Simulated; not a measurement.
## Run report: PdF, geometry relaxation (part 1 of 2)

PdF (F-43m, 2 atoms in the cell), computed with DFT PBEsol, scalar-relativistic, plane waves, PAW, spin-polarised.

The structure was made by swapping elements on the sites of another compound; it need not be a known phase. It belongs to a series of runs on one base structure; here: Ag -> Pd, O -> F on all its sites, cell and atoms relaxed. Figures and captions count atoms from 1; the log counts them from 0 in places.

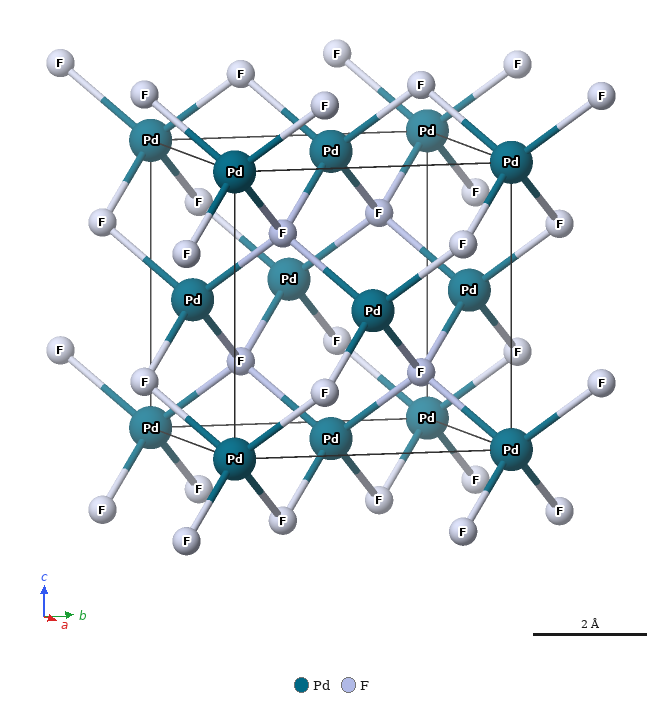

Figure 1. The structure as given in the input (ball-and-stick view of the cell 4 times as large as that of the calculation, set on its symmetry axes, seen slightly off an axis; neighbours outside the cell are drawn fainter). An atom can appear more than once, as a periodic image.

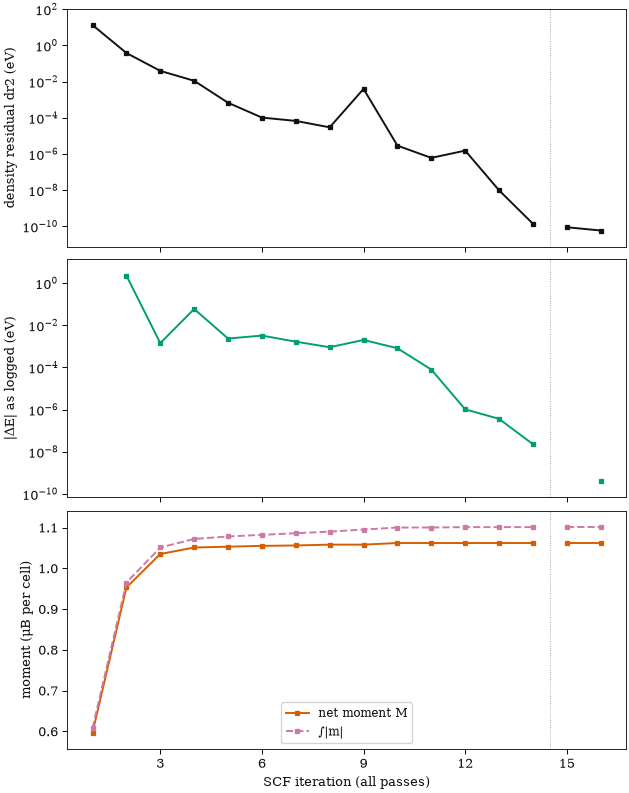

Figure 2. Convergence of the self-consistent field: density residual dr2, size of the energy change and magnetic moment against the SCF iteration. The dotted lines part the SCF passes of the relaxation: geometry steps, rejected trials and re-solves on a re-selected basis. The passes take 14 and 2 iterations. The net moment goes from 0.6 to 1.1 μB per cell.

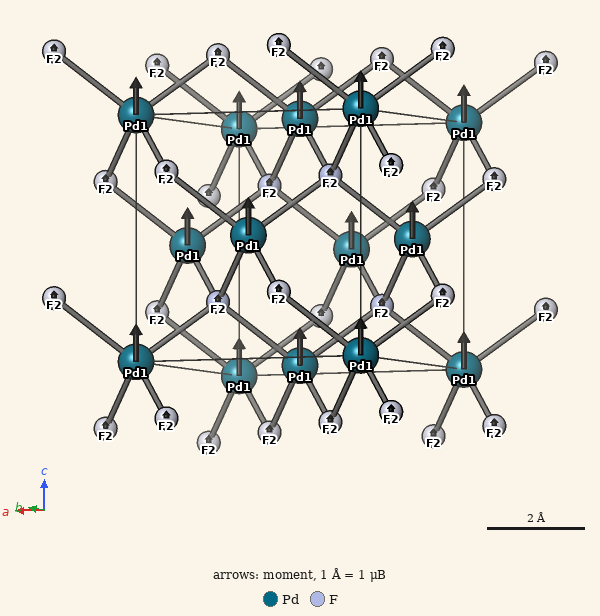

Figure 3. Magnetic moments of the sites as black arrows (ball-and-stick view of the cell 4 times as large as that of the calculation, set on its symmetry axes, seen at an oblique angle; neighbours outside the cell are drawn fainter; atoms are numbered from 1 in the order of the input); small moments hardly show. The run is collinear, so the axis drawn is arbitrary. Site moments: Pd1 (0.80 μB); F2 (0.17 μB). They are counted near the atoms and needn't add up to the moment of the cell.

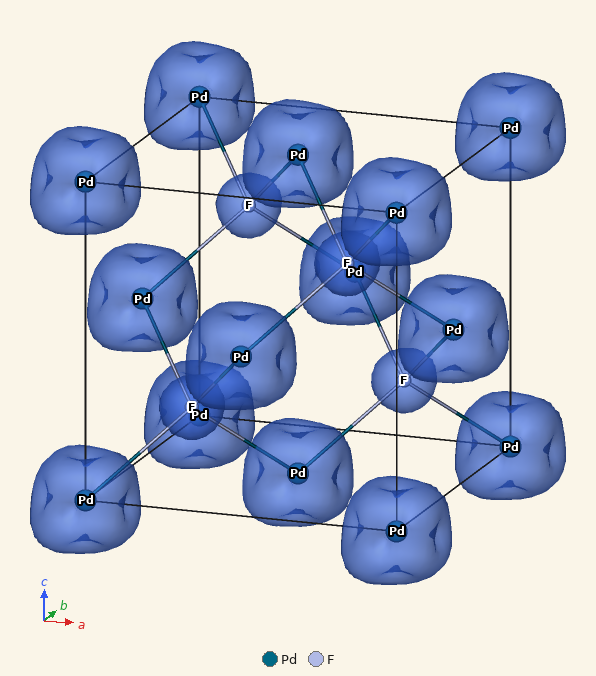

Figure 4. Isosurfaces of the spin density at +0.1 (blue) and −0.1 e/Å³ (red), seen slightly off an axis. Sticks mark near contacts. The outline is the cell set on symmetry axes. The cell of the calculation (2 atoms) carries 1.1 μB net. Only one sign reaches the isovalue. In a PAW calculation such maps are meaningful between the atoms, not at the nuclei.

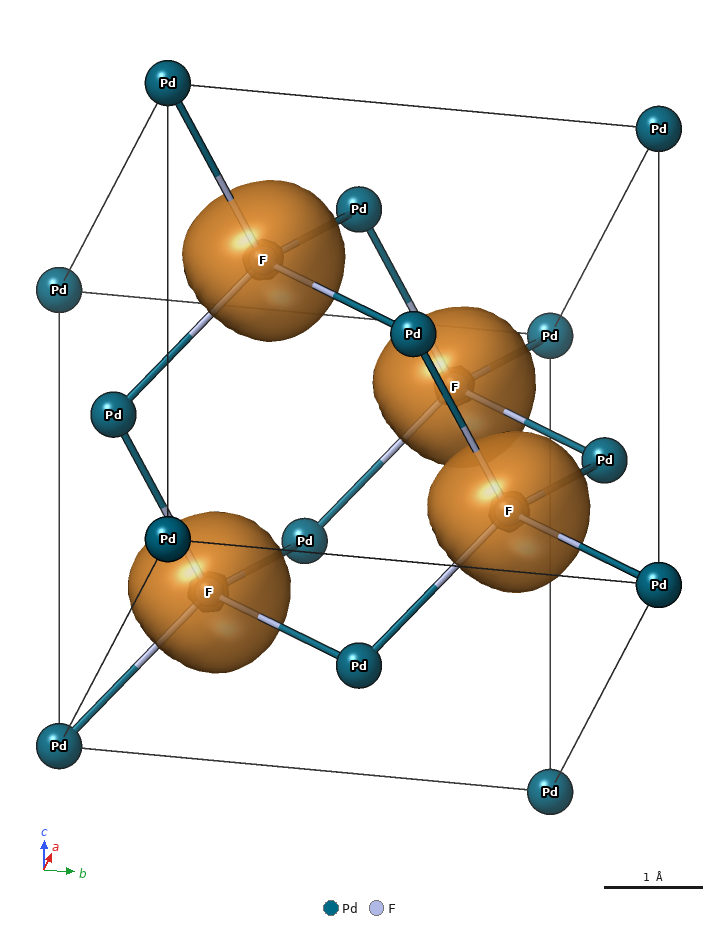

Figure 5. Isosurface of the ELF at 0.6 (orange), seen at an oblique angle. Only the valence region is drawn (cores and ρ < 0.01 e/Å³ removed). Sticks mark near contacts. The outline is the cell set on symmetry axes. Values along the shortest contacts: Pd–F (2.22 Å): the ELF is about 0.10 at the midpoint (a polar contact without a shared pair, in a metal).

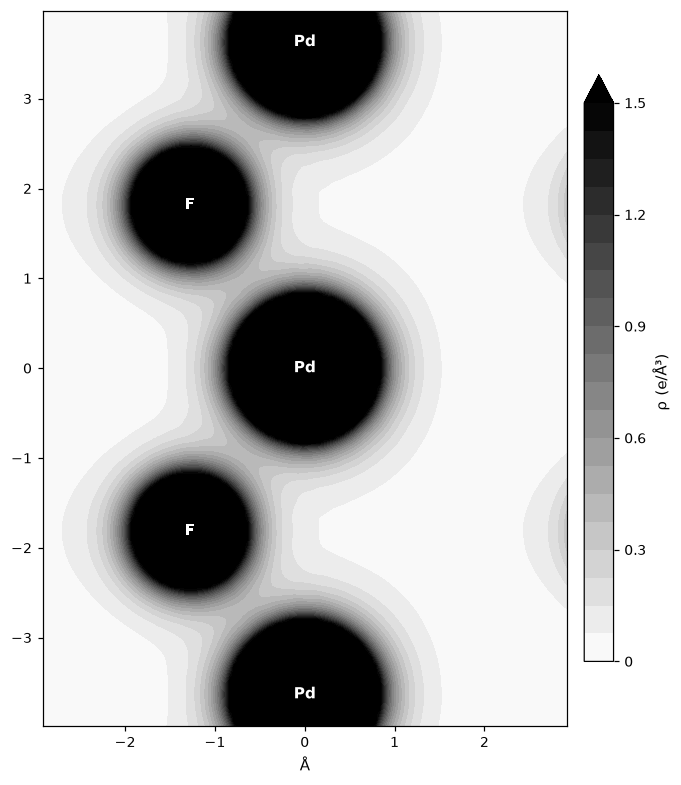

Figure 6. Valence charge density (pseudo) on the (011) plane of the conventional cell. Pd–F (2.22 Å): ρ at the midpoint is about 0.45 e/Å³. Away from the nuclei the density in this plane falls to 0.01 e/Å³ at its lowest.

The input that produced these results follows, with the program's output.

### Input
```yaml
crystal:
  lattice:
    - [0.0, 2.5673364751, 2.5673364751]
    - [2.5673364751, 0.0, 2.5673364751]
    - [2.5673364751, 2.5673364751, 0.0]
  atoms:
    - { symbol: Pd, position: [0.0, 0.0, 0.0], spin: 0.89 }
    - { symbol: F, position: [0.75, 0.75, 0.75], spin: 0.18 }
basis:
  ecutwfc: 420
kpoints:
  mp_grid: { grid: [14, 14, 14] }
hamiltonian:
  xc: pbesol
scf:
  occupations: { method: gaussian, width: 0.1 }
output:
  forces: true
  stress: true
  eigenvalues: true
  populations: true
  write_density: true
  write_potential: true
  elf: true
  volumetric_format: npy
magnetization:
  spin_polarized: true
relax:
  adjacent_minimum: "off"
  f_tol: 0.01
  max_steps: 60
  cell: { stress_tol: 0.1 }
```

Launched with:
```bash
dft run input.yaml --threads 1 --pin off --max-ram 2560MiB --backend cpu --events-out ev --progress --plain --runs-dir out
```

### The program's output
```
Engine: dft, x86_64-unknown-linux-gnu
Pseudopotentials: kind: paw
Pseudopotential: Pd, paw, valence charge 18, recommended cutoff 420 eV (normal), Pd.paw
Pseudopotential: F, paw, valence charge 7, recommended cutoff 420 eV (normal), F.paw
Functional definition: PBEsol
  exchange = pbesol_x
  correlation = pbesol_c
Crystal: 2 atoms, lattice volume = 33.844 Å³
Basis set: ecut = 420 eV, 645 PW (Γ), exchange–correlation on 50×50×50 points (8 copies of the dense FFT grid, shifted against one another)
Bands: 18, of which v1, the nominal top of the filled ones, is band 13 counted from 1 (12 counted from 0)
Symmetry: 24 space group operations
Space group: F-43m (ITA 216), of the structure as read, at distance tolerance 3.2e-5 Å
Magnetic group: BNS 216.74 (UNI 1576), of the structure as read, at distance tolerance 3.2e-5 Å
k-points: 104 of 2744 (time reversal used)
Non-local potential: Pd, projectors of the file, l = 0: 2, l = 1: 2, l = 2: 2, l = 3: 1
Non-local potential: F, projectors of the file, l = 0: 2, l = 1: 2, l = 2: 1
PAW form: soft (Blöchl's): semilocal exchange-correlation on the pseudo side does not see the compensation charge
PAW frozen core: Pd, regenerated for the run's functional, and the local potential with it (the file was generated under x = pbe(κ = 0.804, μ = 0.2195149727645171), c = pbe(β = 0.06672455060314922))
PAW frozen core: F, regenerated for the run's functional, and the local potential with it (the file was generated under x = pbe(κ = 0.804, μ = 0.2195149727645171), c = pbe(β = 0.06672455060314922))
PAW one-centre angular grid: Pd, 590 points (default); XC on 64 Gauss nodes
PAW one-centre angular grid: F, 110 points (default); XC on 64 Gauss nodes
Initial density: superposition of atomic densities (chi_scale 0.1, normalization cell, long waves kept (reshape's long-wave potential 0.00 eV rms))
Starting moments: Σ|m| = 1.07 μB on 2 of 2 sites
Initial wavefunctions: pseudopotential atomic-orbital guess
Functional: x = pbesol(κ = 0.804, μ = 0.12345679012345678), c = pbesol(β = 0.046)
```

Timing: the PBEsol cell relaxation behind this (2 atoms in its input) needed 18 s of wall time on one thread of Intel Xeon Platinum 8488C (Sapphire Rapids), with a peak memory of 0.47 GiB. The host was shared, so the time is rough. The program was a development build.
